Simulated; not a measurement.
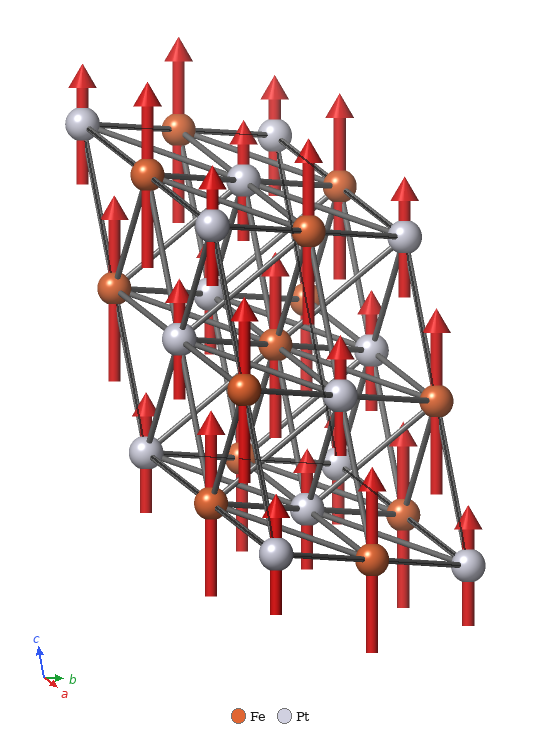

Structure drawing (ball-and-stick), viewed slightly off an axis. The frame is the simulation cell; atoms at its boundary are shown with their periodic copies. Arrows are the site magnetic moments above 0.25 μB; longer means larger, and red and blue are up and down (without spin-orbit coupling the axis itself is arbitrary).

This is the state reached for FePt. Computational set-up: DFT PBEsol, scalar-relativistic, plane waves, PAW, E_cut = 420 eV, a 10×10×10 grid in reciprocal space, Gaussian smearing of 0.15 eV, collinear spins.

Question: Read the magnetic state from the picture.

Answer: Ferromagnetic (within this cell). Site moments: 4 Fe +2.9 μB and 4 Pt +0.4 μB. The net spin moment of the whole cell is 12.9 μB.

Origin of the cell: a structure as deposited in the Crystallography Open Database. Earlier steps of the study, as a rule a relaxation of our own, may have changed the cell and positions, so they can lie some per cent off the listed ones. A calculation with the program used it as input.

Timing: the PBEsol single point behind this (8 atoms in its input) needed 2 min of wall time on 2 threads of Arm Neoverse V1, with a peak memory of 1.5 GiB. Command: `dft run input.yaml --threads 2 --pin off --max-ram 5120MiB --backend cpu --events-out ev --progress --plain --runs-dir out`. The host was shared, and the program was a development build.
